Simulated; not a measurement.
# Al₂H₂ (singlet): SPW92, PBE, r2SCAN, PBE0, B3LYP over a scan of the distance Al1–Al2, cc-pVDZ, part 2 of 3

Gaussian basis; cc-pVDZ, all electrons in the functionals.

## (16) r2SCAN, 2.964 Å

Input file in.yaml:

```yaml
crystal:
  periodic: [false, false, false]
  atoms:
    - {symbol: Al, position_ang: [0.000000, -0.172688, 1.471904]}
    - {symbol: Al, position_ang: [0.000000, 0.172688, -1.471904]}
    - {symbol: H, position_ang: [0.000000, 1.124714, 2.446031]}
    - {symbol: H, position_ang: [0.000000, -1.124714, -2.446031]}
basis:
  gaussian: {orbitals: cc-pVDZ}
magnetization: {spin_polarized: true, initial_magnetization: 0}
hamiltonian: {xc: {name: r2SCAN}}
```

Launch:

```sh
dft run in.yaml --threads 1 --pin off --events-out ev --progress --plain --max-ram 2816MiB --backend cpu
```

Standard output, shortened:

```text
Functional definition: r2SCAN
  name "r2SCAN"
  cite "Furness, Kaplan, Ning, Perdew & Sun, J. Phys. Chem. Lett. 11, 8208 (2020) doi:10.1021/acs.jpclett.0c02405"
  cite "Furness, Kaplan, Ning, Perdew & Sun, J. Phys. Chem. Lett. 11, 9248 (2020) doi:10.1021/acs.jpclett.0c03077"
  parent r2scan
[...]
448 factors; integrals over basis functions are off by at most 1.1e-3 eV
[...]
mean field -13222.08478994 eV, -485.9026537792 hartree, gradient 3.8e-6 eV, S^2 0.177361; 11 other end points of the search recorded, 0 dependent functions left out
reference -13222.08480591 eV, -485.9026543661 hartree; 14, 14 occupied and 32, 32 virtual orbitals, 448 factors
Total energy: -13222.08480591 eV, -485.9026543661 hartree
```

It took 11 s on 1 thread of AMD EPYC 7R13, shared host.

From the report: ⟨S²⟩ of the determinant 0.177 (pure singlet: 0.00).

From 2.635 Å: +17.9 kJ/mol.

## (17) r2SCAN, 3.678 Å

Input file in.yaml:

```yaml
crystal:
  periodic: [false, false, false]
  atoms:
    - {symbol: Al, position_ang: [0.000000, -0.214287, 1.826473]}
    - {symbol: Al, position_ang: [0.000000, 0.214287, -1.826473]}
    - {symbol: H, position_ang: [0.000000, 1.083115, 2.800600]}
    - {symbol: H, position_ang: [0.000000, -1.083115, -2.800600]}
basis:
  gaussian: {orbitals: cc-pVDZ}
magnetization: {spin_polarized: true, initial_magnetization: 0}
hamiltonian: {xc: {name: r2SCAN}}
output: {forces: true}
```

Same command.

Standard output, shortened:

```text
Functional definition: r2SCAN
  name "r2SCAN"
  cite "Furness, Kaplan, Ning, Perdew & Sun, J. Phys. Chem. Lett. 11, 8208 (2020) doi:10.1021/acs.jpclett.0c02405"
  cite "Furness, Kaplan, Ning, Perdew & Sun, J. Phys. Chem. Lett. 11, 9248 (2020) doi:10.1021/acs.jpclett.0c03077"
  parent r2scan
[...]
448 factors; integrals over basis functions are off by at most 1.2e-3 eV
[...]
Total energy: -13221.55821247 eV, -485.8833024144 hartree
Atom 0 at     0.000000    -0.214287     1.826473 Å, force    -0.000000    -0.326988    -0.764730 eV/Å
Atom 1 at     0.000000     0.214287    -1.826473 Å, force    -0.000000     0.326988     0.764730 eV/Å
Atom 2 at     0.000000     1.083115     2.800600 Å, force     0.000000     0.351229     0.205468 eV/Å
Atom 3 at     0.000000    -1.083115    -2.800600 Å, force     0.000000    -0.351229    -0.205468 eV/Å
Dipole moment:     0.000000     0.000000     0.000000 e Å
```

It took 3.3 s on 1 thread of AMD EPYC 7R13, shared host.

From the report: ⟨S²⟩ of the determinant 0.000 (pure singlet: 0.00).

From 2.635 Å: +68.7 kJ/mol.

## (18) r2SCAN, 4.925 Å

Input file in.yaml:

```yaml
crystal:
  periodic: [false, false, false]
  atoms:
    - {symbol: Al, position_ang: [0.000000, -0.286940, 2.445725]}
    - {symbol: Al, position_ang: [0.000000, 0.286940, -2.445725]}
    - {symbol: H, position_ang: [0.000000, 1.010462, 3.419852]}
    - {symbol: H, position_ang: [0.000000, -1.010462, -3.419852]}
basis:
  gaussian: {orbitals: cc-pVDZ}
magnetization: {spin_polarized: true, initial_magnetization: 0}
hamiltonian: {xc: {name: r2SCAN}}
output: {forces: true}
```

Launched as before.

Standard output, shortened:

```text
Functional definition: r2SCAN
  name "r2SCAN"
  cite "Furness, Kaplan, Ning, Perdew & Sun, J. Phys. Chem. Lett. 11, 8208 (2020) doi:10.1021/acs.jpclett.0c02405"
  cite "Furness, Kaplan, Ning, Perdew & Sun, J. Phys. Chem. Lett. 11, 9248 (2020) doi:10.1021/acs.jpclett.0c03077"
  parent r2scan
[...]
448 factors; integrals over basis functions are off by at most 1.2e-3 eV
[...]
Total energy: -13221.22791135 eV, -485.8711640720 hartree
Atom 0 at     0.000000    -0.286940     2.445725 Å, force     0.000000    -0.419073    -0.405650 eV/Å
Atom 1 at     0.000000     0.286940    -2.445725 Å, force     0.000000     0.419073     0.405650 eV/Å
Atom 2 at     0.000000     1.010462     3.419852 Å, force    -0.000000     0.427962     0.318895 eV/Å
Atom 3 at     0.000000    -1.010462    -3.419852 Å, force    -0.000000    -0.427962    -0.318895 eV/Å
Dipole moment:    -0.000000     0.000000    -0.000000 e Å
```

Wall time 2.9 s (1 thread of AMD EPYC 7R13, shared host).

From the report: ⟨S²⟩ of the determinant 0.000 (pure singlet: 0.00).

From 2.635 Å: +100.5 kJ/mol.

## (19) r2SCAN, 6.978 Å

Input file in.yaml:

```yaml
crystal:
  periodic: [false, false, false]
  atoms:
    - {symbol: Al, position_ang: [0.000000, -0.406551, 3.465233]}
    - {symbol: Al, position_ang: [0.000000, 0.406551, -3.465233]}
    - {symbol: H, position_ang: [0.000000, 0.890851, 4.439360]}
    - {symbol: H, position_ang: [0.000000, -0.890851, -4.439360]}
basis:
  gaussian: {orbitals: cc-pVDZ}
magnetization: {spin_polarized: true, initial_magnetization: 0}
hamiltonian: {xc: {name: r2SCAN}}
output: {forces: true}
```

Launched as before.

Standard output, shortened:

```text
Functional definition: r2SCAN
  name "r2SCAN"
  cite "Furness, Kaplan, Ning, Perdew & Sun, J. Phys. Chem. Lett. 11, 8208 (2020) doi:10.1021/acs.jpclett.0c02405"
  cite "Furness, Kaplan, Ning, Perdew & Sun, J. Phys. Chem. Lett. 11, 9248 (2020) doi:10.1021/acs.jpclett.0c03077"
  parent r2scan
[...]
448 factors; integrals over basis functions are off by at most 1.2e-3 eV
[...]
Total energy: -13221.17330273 eV, -485.8691572423 hartree
Atom 0 at     0.000000    -0.406551     3.465233 Å, force     0.000000    -0.447909    -0.342755 eV/Å
Atom 1 at     0.000000     0.406551    -3.465233 Å, force     0.000000     0.447909     0.342755 eV/Å
Atom 2 at     0.000000     0.890851     4.439360 Å, force    -0.000000     0.448942     0.338506 eV/Å
Atom 3 at     0.000000    -0.890851    -4.439360 Å, force    -0.000000    -0.448942    -0.338506 eV/Å
Dipole moment:     0.000000     0.000000    -0.000000 e Å
```

Wall time 2.5 s (1 thread of AMD EPYC 7R13, shared host).

From the report: ⟨S²⟩ of the determinant 0.000 (pure singlet: 0.00).

From 2.635 Å: +105.8 kJ/mol.

## (20) PBE0, 2.343 Å

Input file in.yaml:

```yaml
crystal:
  periodic: [false, false, false]
  atoms:
    - {symbol: Al, position_ang: [0.000000, -0.136508, 1.163520]}
    - {symbol: Al, position_ang: [0.000000, 0.136508, -1.163520]}
    - {symbol: H, position_ang: [0.000000, 1.160894, 2.137647]}
    - {symbol: H, position_ang: [0.000000, -1.160894, -2.137647]}
basis:
  gaussian: {orbitals: cc-pVDZ}
magnetization: {spin_polarized: true, initial_magnetization: 0}
hamiltonian: {xc: {name: PBE0}}
output: {forces: true, orbitals: {seedname: orbitals}}
```

The command is unchanged.

Standard output:

```text
Functional definition: PBE0
  name "PBE0"
  cite "Adamo & Barone, J. Chem. Phys. 110, 6158 (1999) doi:10.1063/1.478522"
  cite "Perdew, Burke & Ernzerhof, Phys. Rev. Lett. 77, 3865 (1996) doi:10.1103/PhysRevLett.77.3865"
  parent pbe
  parameter a = 0.25
  parameter kappa = 0.804
  parameter beta = 0.06672455060314922
  exchange = (1 - a)*pbe_x(kappa = kappa, mu = beta*pi^2/3) + a*exact_x
  correlation = pbe_c(beta = beta)
448 factors; integrals over basis functions are off by at most 1.1e-3 eV
mean field evaluation 1: about -13216.8862 eV, gradient 6.9e0 eV
mean field evaluation 2: about -13217.2916 eV, gradient 2.6e0 eV
mean field evaluation 4: about -13217.3642 eV, gradient 3.7e-1 eV
mean field evaluation 8: about -13217.3939 eV, gradient 1.2e-2 eV
mean field evaluation 16: about -13217.4146 eV, gradient 1.9e-1 eV
mean field evaluation 32: about -13217.4259 eV, gradient 2.2e-5 eV
mean field evaluation 64: about -13217.4259 eV, gradient 5.6e-6 eV
mean field -13217.42593721 eV, -485.7314440994 hartree, gradient 5.6e-6 eV, S^2 0.377819; 7 other end points of the search recorded, 0 dependent functions left out
the calculation of the forces begins
reference -13217.42596575 eV, -485.7314451481 hartree; 14, 14 occupied and 32, 32 virtual orbitals, 448 factors
Total energy: -13217.42596575 eV, -485.7314451481 hartree
Atom 0 at     0.000000    -0.136508     1.163520 Å, force     0.000000     0.173139     1.799579 eV/Å
Atom 1 at     0.000000     0.136508    -1.163520 Å, force    -0.000000    -0.173139    -1.799579 eV/Å
Atom 2 at     0.000000     1.160894     2.137647 Å, force    -0.000000    -0.113975     0.175270 eV/Å
Atom 3 at     0.000000    -1.160894    -2.137647 Å, force     0.000000     0.113975    -0.175270 eV/Å
Dipole moment:    -0.000000    -0.000000    -0.000000 e Å
```

Wall time 4.4 s (1 thread of AMD EPYC 7R13, shared host).

From the report: ⟨S²⟩ of the determinant 0.378 (pure singlet: 0.00).

## (21) PBE0, 2.635 Å

Input file in.yaml:

```yaml
crystal:
  periodic: [false, false, false]
  atoms:
    - {symbol: Al, position_ang: [0.000000, -0.153504, 1.308389]}
    - {symbol: Al, position_ang: [0.000000, 0.153504, -1.308389]}
    - {symbol: H, position_ang: [0.000000, 1.143898, 2.282516]}
    - {symbol: H, position_ang: [0.000000, -1.143898, -2.282516]}
basis:
  gaussian: {orbitals: cc-pVDZ}
magnetization: {spin_polarized: true, initial_magnetization: 0}
hamiltonian: {xc: {name: PBE0}}
output: {orbitals: {seedname: orbitals}}
```

Same command.

Standard output, shortened:

```text
Functional definition: PBE0
  name "PBE0"
  cite "Adamo & Barone, J. Chem. Phys. 110, 6158 (1999) doi:10.1063/1.478522"
  cite "Perdew, Burke & Ernzerhof, Phys. Rev. Lett. 77, 3865 (1996) doi:10.1103/PhysRevLett.77.3865"
  parent pbe
[...]
448 factors; integrals over basis functions are off by at most 1.1e-3 eV
[...]
mean field -13217.66403719 eV, -485.7401941121 hartree, gradient 7.7e-6 eV, S^2 0.115826; 8 other end points of the search recorded, 0 dependent functions left out
reference -13217.66406585 eV, -485.7401951655 hartree; 14, 14 occupied and 32, 32 virtual orbitals, 448 factors
Total energy: -13217.66406585 eV, -485.7401951655 hartree
```

Wall time 5 s (1 thread of AMD EPYC 7R13, shared host).

From the report: ⟨S²⟩ of the determinant 0.116 (pure singlet: 0.00).

The fields below are evaluated on a grid from the run's orbitals.

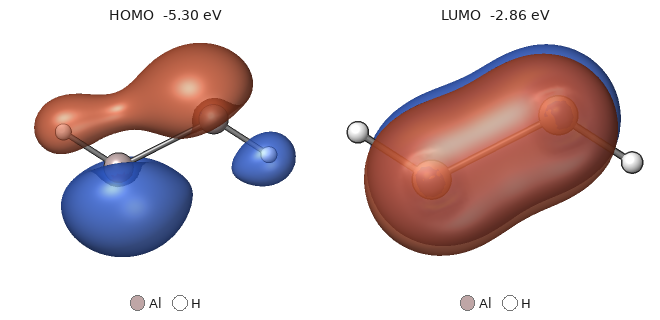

PBE0/cc-pVDZ orbitals (alpha spin) near the gap, drawn at the value that encloses 70 % of each; the two colours are the two signs.

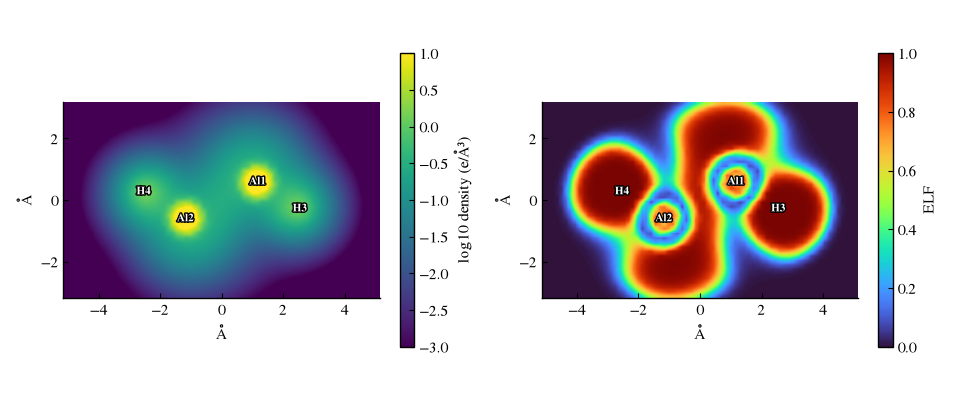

Density (left) and ELF (right) in a plane through or near 4 of the atoms.

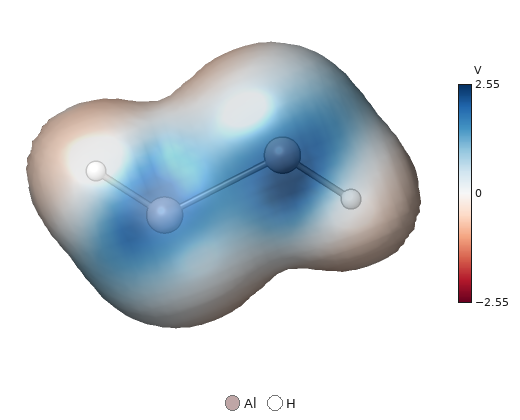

The potential that a unit positive charge feels on the 0.002 e/bohr³ surface, from -0.58 to 2.55 V.

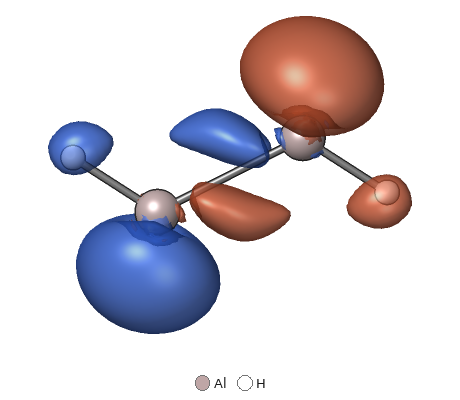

Spin density at ±0.01 e/Å³ (alpha excess blue, beta excess red).

## (22) PBE0, 2.964 Å

Input file in.yaml:

```yaml
crystal:
  periodic: [false, false, false]
  atoms:
    - {symbol: Al, position_ang: [0.000000, -0.172688, 1.471904]}
    - {symbol: Al, position_ang: [0.000000, 0.172688, -1.471904]}
    - {symbol: H, position_ang: [0.000000, 1.124714, 2.446031]}
    - {symbol: H, position_ang: [0.000000, -1.124714, -2.446031]}
basis:
  gaussian: {orbitals: cc-pVDZ}
magnetization: {spin_polarized: true, initial_magnetization: 0}
hamiltonian: {xc: {name: PBE0}}
output: {orbitals: {seedname: orbitals}}
```

Launched as before.

Standard output, shortened:

```text
Functional definition: PBE0
  name "PBE0"
  cite "Adamo & Barone, J. Chem. Phys. 110, 6158 (1999) doi:10.1063/1.478522"
  cite "Perdew, Burke & Ernzerhof, Phys. Rev. Lett. 77, 3865 (1996) doi:10.1103/PhysRevLett.77.3865"
  parent pbe
[...]
448 factors; integrals over basis functions are off by at most 1.1e-3 eV
[...]
mean field -13217.52384993 eV, -485.7350423256 hartree, gradient 6.8e-6 eV, S^2 0.052953; 6 other end points of the search recorded, 0 dependent functions left out
reference -13217.52387925 eV, -485.7350434029 hartree; 14, 14 occupied and 32, 32 virtual orbitals, 448 factors
Total energy: -13217.52387925 eV, -485.7350434029 hartree
```

Wall time 3.6 s (1 thread of AMD EPYC 7R13, shared host).

From the report: ⟨S²⟩ of the determinant 0.053 (pure singlet: 0.00).

From 2.635 Å: +13.5 kJ/mol.

## (23) PBE0, 3.678 Å

Input file in.yaml:

```yaml
crystal:
  periodic: [false, false, false]
  atoms:
    - {symbol: Al, position_ang: [0.000000, -0.214287, 1.826473]}
    - {symbol: Al, position_ang: [0.000000, 0.214287, -1.826473]}
    - {symbol: H, position_ang: [0.000000, 1.083115, 2.800600]}
    - {symbol: H, position_ang: [0.000000, -1.083115, -2.800600]}
basis:
  gaussian: {orbitals: cc-pVDZ}
magnetization: {spin_polarized: true, initial_magnetization: 0}
hamiltonian: {xc: {name: PBE0}}
output: {forces: true, orbitals: {seedname: orbitals}}
```

Same command.

Standard output, shortened:

```text
Functional definition: PBE0
  name "PBE0"
  cite "Adamo & Barone, J. Chem. Phys. 110, 6158 (1999) doi:10.1063/1.478522"
  cite "Perdew, Burke & Ernzerhof, Phys. Rev. Lett. 77, 3865 (1996) doi:10.1103/PhysRevLett.77.3865"
  parent pbe
[...]
448 factors; integrals over basis functions are off by at most 1.2e-3 eV
[...]
Total energy: -13217.07652308 eV, -485.7186033670 hartree
Atom 0 at     0.000000    -0.214287     1.826473 Å, force     0.000000    -0.373499    -0.700384 eV/Å
Atom 1 at     0.000000     0.214287    -1.826473 Å, force    -0.000000     0.373499     0.700384 eV/Å
Atom 2 at     0.000000     1.083115     2.800600 Å, force     0.000000     0.391744     0.244530 eV/Å
Atom 3 at     0.000000    -1.083115    -2.800600 Å, force     0.000000    -0.391744    -0.244530 eV/Å
Dipole moment:     0.000000     0.000000     0.000000 e Å
```

Wall time 2 s (1 thread of AMD EPYC 7R13, shared host).

From the report: ⟨S²⟩ of the determinant 0.000 (pure singlet: 0.00).

From 2.635 Å: +56.7 kJ/mol.

## (24) PBE0, 4.925 Å

Input file in.yaml:

```yaml
crystal:
  periodic: [false, false, false]
  atoms:
    - {symbol: Al, position_ang: [0.000000, -0.286940, 2.445725]}
    - {symbol: Al, position_ang: [0.000000, 0.286940, -2.445725]}
    - {symbol: H, position_ang: [0.000000, 1.010462, 3.419852]}
    - {symbol: H, position_ang: [0.000000, -1.010462, -3.419852]}
basis:
  gaussian: {orbitals: cc-pVDZ}
magnetization: {spin_polarized: true, initial_magnetization: 0}
hamiltonian: {xc: {name: PBE0}}
output: {forces: true, orbitals: {seedname: orbitals}}
```

Launched as before.

Standard output, shortened:

```text
Functional definition: PBE0
  name "PBE0"
  cite "Adamo & Barone, J. Chem. Phys. 110, 6158 (1999) doi:10.1063/1.478522"
  cite "Perdew, Burke & Ernzerhof, Phys. Rev. Lett. 77, 3865 (1996) doi:10.1103/PhysRevLett.77.3865"
  parent pbe
[...]
448 factors; integrals over basis functions are off by at most 1.2e-3 eV
[...]
Total energy: -13216.81087056 eV, -485.7088408167 hartree
Atom 0 at     0.000000    -0.286940     2.445725 Å, force    -0.000000    -0.445716    -0.419290 eV/Å
Atom 1 at     0.000000     0.286940    -2.445725 Å, force     0.000000     0.445716     0.419290 eV/Å
Atom 2 at     0.000000     1.010462     3.419852 Å, force    -0.000000     0.456371     0.346685 eV/Å
Atom 3 at     0.000000    -1.010462    -3.419852 Å, force    -0.000000    -0.456371    -0.346685 eV/Å
Dipole moment:    -0.000000     0.000000     0.000000 e Å
```

Run time: 1.6 s. Hardware: 1 thread of AMD EPYC 7R13, shared host.

From the report: ⟨S²⟩ of the determinant 0.000 (pure singlet: 0.00).

From 2.635 Å: +82.3 kJ/mol.

## (25) PBE0, 6.978 Å

Input file in.yaml:

```yaml
crystal:
  periodic: [false, false, false]
  atoms:
    - {symbol: Al, position_ang: [0.000000, -0.406551, 3.465233]}
    - {symbol: Al, position_ang: [0.000000, 0.406551, -3.465233]}
    - {symbol: H, position_ang: [0.000000, 0.890851, 4.439360]}
    - {symbol: H, position_ang: [0.000000, -0.890851, -4.439360]}
basis:
  gaussian: {orbitals: cc-pVDZ}
magnetization: {spin_polarized: true, initial_magnetization: 0}
hamiltonian: {xc: {name: PBE0}}
output: {forces: true, orbitals: {seedname: orbitals}}
```

The command is unchanged.

Standard output, shortened:

```text
Functional definition: PBE0
  name "PBE0"
  cite "Adamo & Barone, J. Chem. Phys. 110, 6158 (1999) doi:10.1063/1.478522"
  cite "Perdew, Burke & Ernzerhof, Phys. Rev. Lett. 77, 3865 (1996) doi:10.1103/PhysRevLett.77.3865"
  parent pbe
[...]
448 factors; integrals over basis functions are off by at most 1.2e-3 eV
[...]
Total energy: -13216.76043853 eV, -485.7069874740 hartree
Atom 0 at     0.000000    -0.406551     3.465233 Å, force     0.000000    -0.476955    -0.367097 eV/Å
Atom 1 at     0.000000     0.406551    -3.465233 Å, force     0.000000     0.476955     0.367097 eV/Å
Atom 2 at     0.000000     0.890851     4.439360 Å, force    -0.000000     0.478487     0.361648 eV/Å
Atom 3 at     0.000000    -0.890851    -4.439360 Å, force    -0.000000    -0.478487    -0.361648 eV/Å
Dipole moment:     0.000000     0.000000    -0.000000 e Å
```

Run time: 1.3 s. Hardware: 1 thread of AMD EPYC 7R13, shared host.

From the report: ⟨S²⟩ of the determinant 0.000 (pure singlet: 0.00).

From 2.635 Å: +87.2 kJ/mol.

The fields below are evaluated on a grid from the run's orbitals.

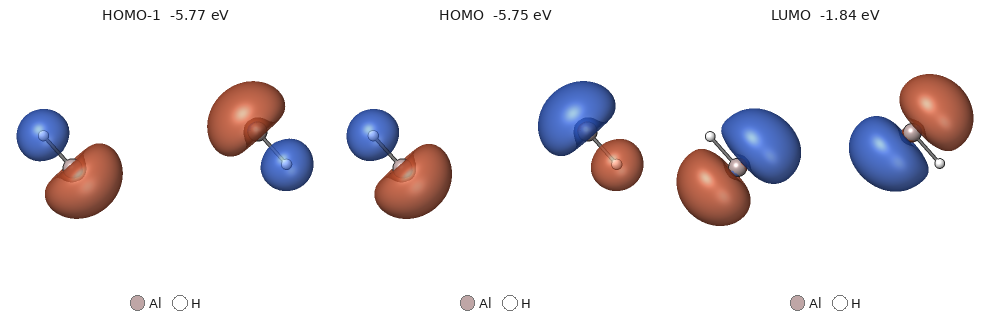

Frontier orbitals at PBE0/cc-pVDZ (alpha spin); each surface holds 70 % of the orbital's density, blue and red mark the sign.

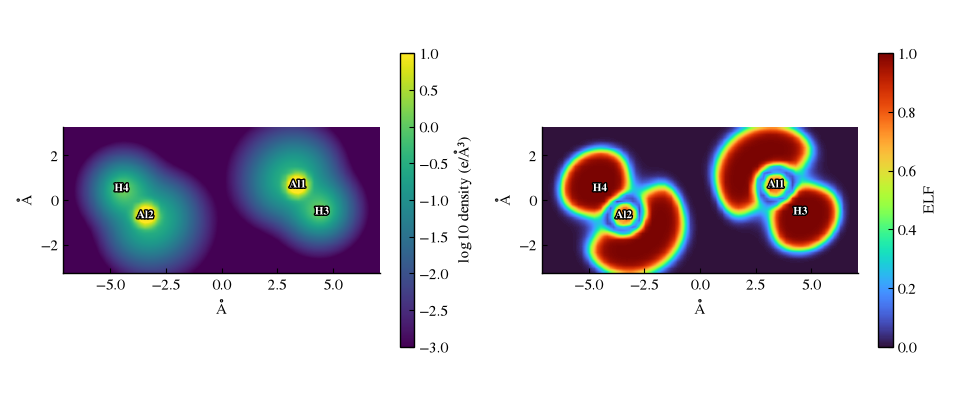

Density (left) and ELF (right) in a plane through or near 4 of the atoms.

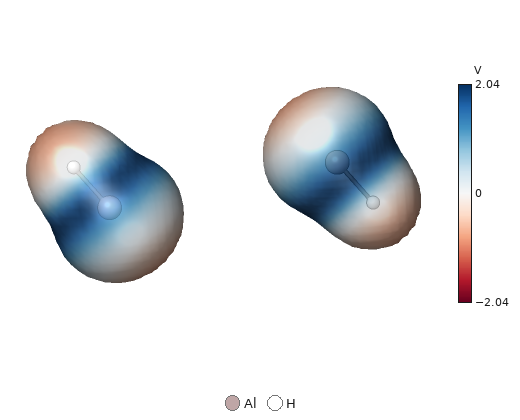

Electrostatic potential on the surface of density 0.002 e/bohr³; red is low, blue high. It runs from -0.80 to 2.04 V.

## (26) B3LYP, 2.343 Å

Input file in.yaml:

```yaml
crystal:
  periodic: [false, false, false]
  atoms:
    - {symbol: Al, position_ang: [0.000000, -0.136508, 1.163520]}
    - {symbol: Al, position_ang: [0.000000, 0.136508, -1.163520]}
    - {symbol: H, position_ang: [0.000000, 1.160894, 2.137647]}
    - {symbol: H, position_ang: [0.000000, -1.160894, -2.137647]}
basis:
  gaussian: {orbitals: cc-pVDZ}
magnetization: {spin_polarized: true, initial_magnetization: 0}
hamiltonian: {xc: {name: B3LYP}}
```

Launched as before.

Standard output, shortened:

```text
Functional definition: B3LYP
  name "B3LYP"
  cite "Stephens, Devlin, Chabalowski & Frisch, J. Phys. Chem. 98, 11623 (1994) doi:10.1021/j100096a001"
  cite "Becke, Phys. Rev. A 38, 3098 (1988) doi:10.1103/PhysRevA.38.3098"
  cite "Lee, Yang & Parr, Phys. Rev. B 37, 785 (1988) doi:10.1103/PhysRevB.37.785"
  cite "Vosko, Wilk & Nusair, Can. J. Phys. 58, 1200 (1980) doi:10.1139/p80-159"
[...]
448 factors; integrals over basis functions are off by at most 1.1e-3 eV
[...]
mean field -13224.94451557 eV, -486.0077467577 hartree, gradient 8.8e-6 eV, S^2 0.074714; 7 other end points of the search recorded, 0 dependent functions left out
reference -13224.94474078 eV, -486.0077550343 hartree; 14, 14 occupied and 32, 32 virtual orbitals, 448 factors
Total energy: -13224.94474078 eV, -486.0077550343 hartree
```

Wall time 5.5 s (1 thread of AMD EPYC 7R13, shared host).

From the report: ⟨S²⟩ of the determinant 0.075 (pure singlet: 0.00).

## (27) B3LYP, 2.635 Å

Input file in.yaml:

```yaml
crystal:
  periodic: [false, false, false]
  atoms:
    - {symbol: Al, position_ang: [0.000000, -0.153504, 1.308389]}
    - {symbol: Al, position_ang: [0.000000, 0.153504, -1.308389]}
    - {symbol: H, position_ang: [0.000000, 1.143898, 2.282516]}
    - {symbol: H, position_ang: [0.000000, -1.143898, -2.282516]}
basis:
  gaussian: {orbitals: cc-pVDZ}
magnetization: {spin_polarized: true, initial_magnetization: 0}
hamiltonian: {xc: {name: B3LYP}}
```

Same command.

Standard output, shortened:

```text
Functional definition: B3LYP
  name "B3LYP"
  cite "Stephens, Devlin, Chabalowski & Frisch, J. Phys. Chem. 98, 11623 (1994) doi:10.1021/j100096a001"
  cite "Becke, Phys. Rev. A 38, 3098 (1988) doi:10.1103/PhysRevA.38.3098"
  cite "Lee, Yang & Parr, Phys. Rev. B 37, 785 (1988) doi:10.1103/PhysRevB.37.785"
  cite "Vosko, Wilk & Nusair, Can. J. Phys. 58, 1200 (1980) doi:10.1139/p80-159"
[...]
448 factors; integrals over basis functions are off by at most 1.1e-3 eV
[...]
mean field -13225.24201474 eV, -486.0186796505 hartree, gradient 4.2e-6 eV, S^2 0.000000; 2 other end points of the search recorded, 0 dependent functions left out
reference -13225.24224475 eV, -486.0186881033 hartree; 14, 14 occupied and 32, 32 virtual orbitals, 448 factors
Total energy: -13225.24224475 eV, -486.0186881033 hartree
```

Run time: 1.9 s. Hardware: 1 thread of AMD EPYC 7R13, shared host.

From the report: ⟨S²⟩ of the determinant 0.000 (pure singlet: 0.00).

(Continued in part 3 of 3.)
